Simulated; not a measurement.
# SiO2 (P3_121): Mg_i (void), q = +1, part 2 of 2

One charge state (+1) of a interstitial in SiO2 (P3_121), run in a cell of 72 host atoms with 1 Mg put in.

Plane-wave PAW DFT, r2SCAN; relaxation and single points of a defect supercell at fixed charge in a uniform background.

So far: The starting structure; Relaxation, r2SCAN.

## 2. Relaxation, r2SCAN (continued)

Level of this step: plane-wave PAW DFT, r2SCAN; relaxation of all atoms of a defect supercell at fixed charge in a uniform background; PAW set soft_1.

The steps of the relaxation:

```csv
step,energy less that of the first step (eV),largest force component (eV/Å)
1,0.0000,5.3526
2,-2.3347,3.2953
3,-3.8879,0.4768
4,-4.2043,0.3809
5,-4.2983,0.4171
6,-4.4713,0.4463
7,-4.6525,0.3436
8,-4.7910,0.2881
9,-4.9096,0.4350
10,-5.0151,0.3715
11,-5.0446,0.5205
12,-5.0716,0.7087
13,-5.1261,0.1243
14,-5.1079,0.5093
15,-5.1450,0.1021
16,-5.1338,0.4005
17,-5.1516,0.0464
18,-5.1424,0.3240
19,-5.1539,0.0443
20,-5.1534,0.0682
21,-5.1544,0.0195
```

Relaxation steps 14, 16, 18, 20 were tried and not accepted.

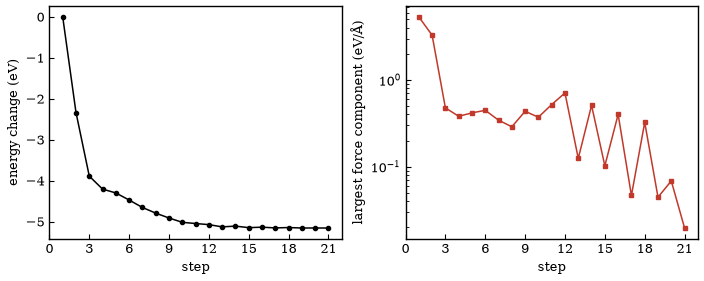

Energy and largest force along the relaxation.

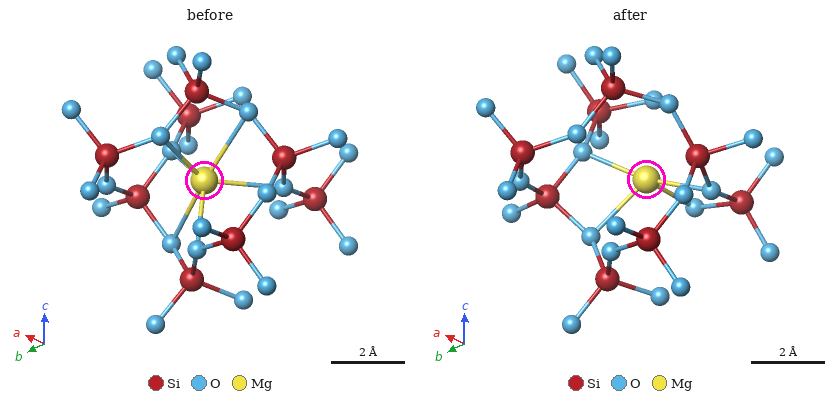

Before and after: the atoms that start within 5 Å of the centre. Mg73, which moves most, is ringed if it is among them.

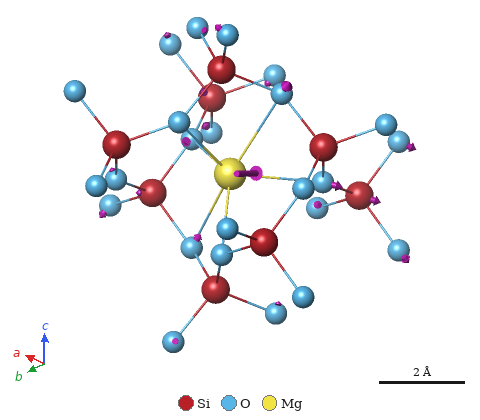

Displacements in the relaxation from the typed sites near the centre, scaled, the mean shift taken out; the longest in the cell stands for 1.58 Å.

The atoms that moved most (Å, from the sites as typed, ahead of the random displacement, the mean shift of all atoms taken out):

```csv
atom,dx,dy,dz,length
Mg73,0.737,-1.358,-0.335,1.581
O44,-0.280,0.026,0.287,0.402
O59,-0.217,-0.251,-0.072,0.339
Si55,-0.186,-0.239,-0.087,0.315
O61,-0.136,-0.231,-0.121,0.294
O67,-0.018,-0.170,-0.206,0.268
O7,0.234,-0.020,-0.112,0.260
O23,0.228,-0.014,0.083,0.243
```

The largest force component ends at 0.0195 eV/Å, within the tolerance of 0.02 eV/Å. The energy fell by 5.15 eV, counted from the randomly displaced start.

Neighbours of Mg73 at the end:

```csv
atom,distance (Å)
O59,2.034
O7,2.053
O72,2.138
O13,2.204
O24,2.577
Si55,2.736
Si1,2.783
Si39,2.786
```

## 3. Single point on the relaxed structure

The relaxed structure is kept and the sampling changed to a 2×2×2 shifted mesh. This run also reports how far each state near the gap is spread, and the spin density at the nuclei.

The sampling is now a 2×2×2 shifted mesh.

Input file qp1_M1.point/input.yaml:

```yaml
crystal:
  checkpoint: "../qp1_M1.relax.run"
  host: checkpoint
total_charge: 1
basis:
  ecutwfc: 500
  xc_grid: 2
hamiltonian:
  xc: r2scan
  pseudopotentials: { kind: paw, paw: { folder: soft_1 } }
kpoints:
  mp_grid: { grid: [2, 2, 2], shift: [0.5, 0.5, 0.5] }
magnetization:
  spin_polarized: true
  initial_magnetization: 1
  spin_locking: { lock_magnetization: hard }
scf:
  occupations: { method: fermi_dirac, width: 0.01 }
  max_iter: 100
output:
  forces: true
  eigenvalues: true
  charged_corrections:
    epsilon: [2.49, 2.49, 2.52]
    static_epsilon: [4.64, 4.64, 4.86]
    defect_position: [1.0, 0.173454, 0.083333]
  eigenstates: { localisation: true }
  populations: true
  efg: {}
  band_densities: [{ bands: [v1, v1] }, { bands: [c1, c1] }]
  write_density: true
  write_potential: true
  volumetric_format: npy
checkpoint:
  read: "../qp1_M1.relax.run"
  write: "../qp1_M1.point.run"
  compress: false
  write_wavefunctions: false
  write_every: 100000
```

Started as:

```console
> dft run input.yaml --threads 4 --pin off --max-ram 15073MiB --backend cpu --events-out ev --progress --plain --runs-dir out
```

Numbers of over 12 decimals in the logs are rounded to 6 here.

Log:

```text
[...]
crystal.checkpoint: the structure is that of <dir>, a `relax` run, at its step 21: its result, under r2scan at a charge of 1 e; 73 atoms read, 0 with a starting moment; crystal.structure_sha256 for this input is
[...]
Crystal: 73 atoms, lattice volume = 908.797 Å³
Basis set: ecut = 500 eV, 23025 PW (Γ), exchange–correlation on 144×144×160 points (8 copies of the dense FFT grid, shifted against one another)
Bands: 270, of which v1, the nominal top of the filled ones, is band 197 counted from 1 (196 counted from 0)
Symmetry: 1 space group operations
[...]
k-points: 4 of 8 (time reversal used)
[...]
Stability of the state it starts from, as read at its close in the collinear treatment: not read, because the mixer in use, unlike msr1, does not test its closes by its own steps (another_mixer); its run was given moments
Starting moments: Σ|m| = 1 μB on 73 of 73 sites; this step starts from the density that it was given
[...]
SCF iter   8: F=-44652.676077 eV  HF=-44652.676077 eV  |F-HF|=1.53e-9  |Δ(HF+E_count)|=   2.54e-8  Δρ=6.65e-7 (↑6.00e-7 ↓6.65e-7)  dr2=1.56e-8  dr2_τ=1.43e-10  dr2_m=2.16e-10  M=1.000 μB ∫|m|=1.063 μB  ethr=1.88e-11  ⟨swp⟩=9.5  Hψ=13469  notcnv=0
SCF 1 converged in 8 iterations: F = -44652.676077 eV  dr2 = 1.56e-8
[...]
this state was not tested for a lower state beside it, because the mixer in use, unlike msr1, does not test its closes by its own steps (another_mixer; see scf.mixing.algorithm and scf.lower_state_search)
SCF converged after 8 iterations
Magnetization: 1.0000 μB (197.0000 up, 196.0000 down)
Absolute magnetization: 1.0616 μB (∫|ρ↑−ρ↓|, with the PAW one-centre terms)
[...]
Per-site moments (μB) at R_I (Å): [(-7.375191173069614e-6, 0.653364), (-0.000686119, 0.666802), (0.00025838, 0.655918), [... 70 left out ...]
Free energy (F): -44652.676077 eV
[...]
Internal energy: -44652.676077 eV  (E = F + TS)
E sigma→0 (E₀):  -44652.676077 eV
Fermi energy:    7.826258 (↑ 8.171537, ↓ 5.493456) eV
[...]
--- Forces (eV/Å), atoms counted from 1 ---
  atom   1  Si    -0.00187100     0.01083244    -0.00915825
  atom   2  Si     0.00524399     0.02268159     0.01729549
  [... 3 atoms left out ...]
  atom   6  O     -0.00441821    -0.01670683     0.00187654
  atom   7  O     -0.00517678     0.01176881    -0.01002870
  [... 3 atoms left out ...]
  atom  11  Si    -0.00641977     0.00199490    -0.00304390
  [... 1 atom left out ...]
  atom  13  O      0.01470704     0.00198636     0.01461440
  [... 25 atoms left out ...]
  atom  39  Si    -0.04906976    -0.03552249     0.00724381
  [... 4 atoms left out ...]
  atom  44  O      0.02082208     0.00421853    -0.03285459
  [... 9 atoms left out ...]
  atom  54  O      0.01420910    -0.00421194    -0.00351731
  [... 4 atoms left out ...]
  atom  59  O      0.01154717     0.04556710     0.00735277
  [... 13 atoms left out ...]
  atom  73  Mg     0.01560745    -0.00182919    -0.01479637
  max |Σ_I F_I| component: 1.67e-3 eV/Å
--- PAW observables at the nuclei: V_zz in 10²¹ V/m², potentials from the cell's mean, atoms counted from 1 ---
  atom   1  Si V_zz =    -3.462858   η = 0.6242   by run symmetry: allowed
            electrostatic potential = -1353.616009 V   contact ρ = 12845.270730 e/Å³   contact ρ_s (e/Å³): all electrons +0.012705, valence +0.012698
  [... 8 lines on atoms farther from the defect left out ...]
  atom   6  O  V_zz =    +9.268801   η = 0.1431   by run symmetry: allowed
[...]
atom   7  O  V_zz =    +8.795807   η = 0.4491   by run symmetry: allowed
[...]
atom  11  Si V_zz =    +2.086359   η = 0.3752   by run symmetry: allowed
[...]
atom  13  O  V_zz =    +8.365839   η = 0.5798   by run symmetry: allowed
[...]
atom  39  Si V_zz =    +2.168194   η = 0.3098   by run symmetry: allowed
[...]
atom  44  O  V_zz =    +8.420036   η = 0.2677   by run symmetry: allowed
[...]
atom  54  O  V_zz =    +8.896233   η = 0.2360   by run symmetry: allowed
[...]
atom  59  O  V_zz =    +8.662109   η = 0.0681   by run symmetry: allowed
[...]
atom  73  Mg V_zz =    +2.580494   η = 0.7300   by run symmetry: allowed
[...]
F Makov-Payne    = n/a  (the rows are of the electrons' constant alone; dft place-levels tells what screens the charge)
[...]
--- Band table (eV; the first three rows and the last of 8) ---
[...]
[... further k-points left out ...]
--- Löwdin populations: 73 sites ---
  site symbol       q [e]    m [muB]
     0     Si      2.2252     0.0038
     1     Si      2.2261     0.0095
  [... 3 atoms left out ...]
     5      O      6.7850     0.0078
     6      O      6.8680     0.0120
  [... 3 atoms left out ...]
    10     Si      2.2181     0.0022
  [... 1 atom left out ...]
    12      O      6.8464     0.0129
  [... 25 atoms left out ...]
    38     Si      2.4888     0.2981
  [... 4 atoms left out ...]
    43      O      6.7740     0.0844
  [... 9 atoms left out ...]
    53      O      6.7851     0.0046
  [... 4 atoms left out ...]
    58      O      6.8662     0.0738
  [... 13 atoms left out ...]
    72     Mg      8.5005     0.2565
  spilling = 0.013639 (of n_electrons = 393.000000)
--- Band densities, each state counted as filled ---
  window                                       electrons  max residual (eV)  cut levels
  bands: [v1, v1]                    1.000000 + 1.000000             3.8e-4           0
  bands: [c1, c1]                    1.000000 + 1.000000             4.1e-4           0
```

It took 5.5 min on 4 threads of Arm Neoverse V2, shared host; peak memory 6.3 GiB.

Under r2SCAN at a 2×2×2 shifted mesh the largest force component on this structure is 0.05 eV/Å.

From eigenstates.tsv, first k-point; energies on the run's zero. The participation number counts the atoms that a state is spread over, of 73; bands count from 0.

```csv
spin,band,energy (eV),occupation,participation,largest share on,share
down,190,2.129,1.00,30.6,O32,0.07
down,191,2.176,1.00,26.0,O43,0.09
down,192,2.210,1.00,22.8,O50,0.09
down,193,2.235,1.00,25.9,O4,0.07
down,194,2.331,1.00,17.8,O60,0.13
down,195,2.401,1.00,8.8,O60,0.28
down,196,8.761,0.00,11.5,Mg73,0.22
down,197,9.790,0.00,53.3,Si39,0.04
down,198,10.093,0.00,43.3,O72,0.06
down,199,10.325,0.00,51.0,O13,0.04
down,200,10.785,0.00,51.8,Mg73,0.04
up,191,2.161,1.00,26.8,O43,0.09
up,192,2.207,1.00,22.8,O40,0.09
up,193,2.227,1.00,26.0,O14,0.07
up,194,2.317,1.00,17.7,O58,0.13
up,195,2.388,1.00,8.9,O60,0.27
up,196,7.075,1.00,6.3,Mg73,0.29
up,197,9.587,0.00,51.9,Mg73,0.04
up,198,9.965,0.00,39.7,Mg73,0.07
up,199,10.221,0.00,45.3,Mg73,0.07
up,200,10.652,0.00,55.2,O34,0.04
up,201,10.884,0.00,57.5,O51,0.03
```

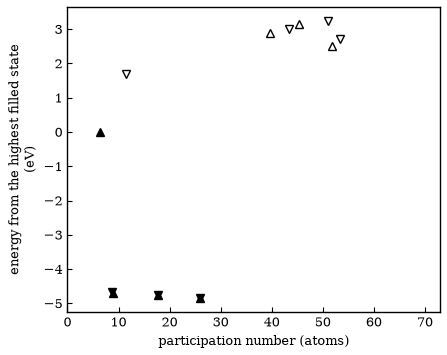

States next to the filling edge at the first k-point: energy against spread. Filled marks are occupied, open marks empty; triangles up and down are the spins.

Under r2SCAN at the first k-point of a 2×2×2 shifted mesh, the highest filled state is spin up, spread over 6 of 73 atoms, and the lowest empty one, 1.69 eV above it, is spin down, spread over 12 of 73 atoms.

Valence electrons by atom (Löwdin), nearest atoms first, with the excess over far atoms of the same element, which can also hold differences between inequivalent host sites (the log counts sites from 0):

```csv
atom,distance from the centre (Å),electrons,excess
Mg73,1.58,8.501,-
O13,2.17,6.846,0.060
O6,2.26,6.785,-0.001
O54,2.33,6.785,-0.001
Si39,2.43,2.489,0.296
O7,2.49,6.868,0.082
O59,2.59,6.866,0.080
Si1,2.59,2.225,0.032
```

The largest moments in the atoms' spheres: O44 0.08, O59 0.07, Mg73 0.05, Si39 0.03, O43 0.02, O7 0.01 μB.

Contact couplings A = (2/3) μ0 ge μB gN μN ρs / (2S h), for each element's most abundant magnetic isotope:

```csv
atom,isotope,distance from the centre (Å),contact spin density (e/Å³),A (MHz)
Si39,29Si,2.43,1.74,-229.0
O59,17O,2.59,2.49,-223.8
Mg73,25Mg,1.58,3.25,-131.8
O44,17O,2.74,1.15,-103.4
Si55,29Si,3.88,0.426,-56.1
O7,17O,2.49,0.383,-34.4
O43,17O,2.76,0.373,-33.5
O13,17O,2.17,0.300,-26.9
O6,17O,2.26,0.239,-21.5
O24,17O,3.64,0.217,-19.5
```

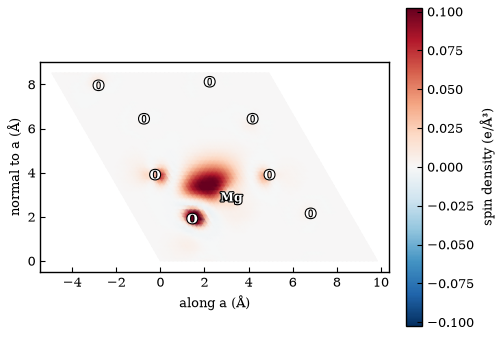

Spin density in the ab plane at fractional z = 0.083, through the centre, with atoms of O and Mg within 0.45 Å of it.

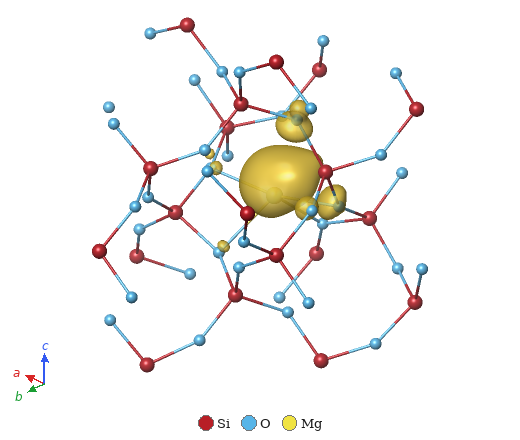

Surface of spin density = 0.045 e/Å³, which holds about 50 % of the integral of its size. Atoms within 5.5 Å of the centre are drawn. Bonds to atoms that aren't drawn are left out.

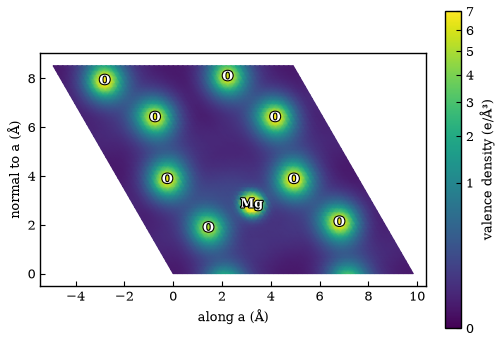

Valence density in the ab plane at fractional z = 0.083, through the centre, with atoms of O and Mg within 0.45 Å of it. It is the smooth field of the valence electrons, not physical close to the nuclei. The colour scale is stretched toward low values.

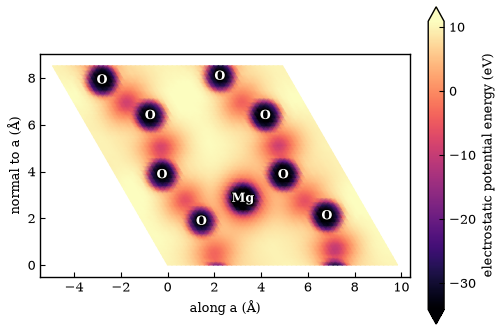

Electrostatic potential energy in the ab plane at fractional z = 0.083, through the centre, with atoms of O and Mg within 0.45 Å of it. With pseudopotentials it is smooth inside the atoms' cores, unlike the true potential.

## 4. Outcome

```yaml
charge: +1
total_moment: 1.00 μB, locked in the input
energy_gained_in_the_first_finished_relaxation_of_this_state_as_set_up: 5.15 eV, from the start as set up
largest_displacement_from_the_places_given_at_the_start: 1.58 Å
neighbours_of_mg73: O 2.03, O 2.05, O 2.14, O 2.20, O 2.58, Si 2.74, Si 2.78, Si 2.79 Å
highest_filled_state_at_the_first_k_point: spin up, spread over 6 of 73 atoms
lowest_empty_state_at_the_first_k_point: 1.69 eV above it, spin down, spread over 12 of 73 atoms
largest_contact_hyperfine_coupling: -229 MHz (29Si, Si39)
```

**Reading.** At charge +1 the cell relaxes by 5.15 eV from its start (a figure that depends in part on that start) in its first finished relaxation; after the last one (r2SCAN) atoms stand up to 1.58 Å from the places given at the start; at the first k-point the highest filled state is spread over 6 of 73 atoms and the lowest empty one lies 1.69 eV above it. The energy fell by 5.154 eV from the randomly displaced start; against the sites as typed, Mg73 ends farthest off, by 1.58 Å, once the mean shift is taken out. Mg73 ends 1.58 Å from where it was put, so the defect's name tells the start alone. Atoms in the farther half of the cell moved by 0.12 Å (median): the host may distort by itself, the coarse k-points may move its atoms, or the cell is too small for the defect's strain, so these moves and energies may not be those of an isolated defect. What this leaves open: r2SCAN makes the gap too small and tends to spread out bound carriers.

[Logs are printed without paths, hosts, clocks, repeated set-up lines and the standing remarks that a program may print on its own settings, such as how far it seeks lower states.]

[Hosts, paths, dates, database ids (printed as entryN), source tags and the programs' standing remarks are cut or masked in the printed files.]

[A defect's name tells the site on which it was built; relaxed atoms can leave that site.]

[For some hosts the program warned that the k-mesh of the response run may be too coarse for force constants and the static dielectric constant; such warnings are not shown here.]
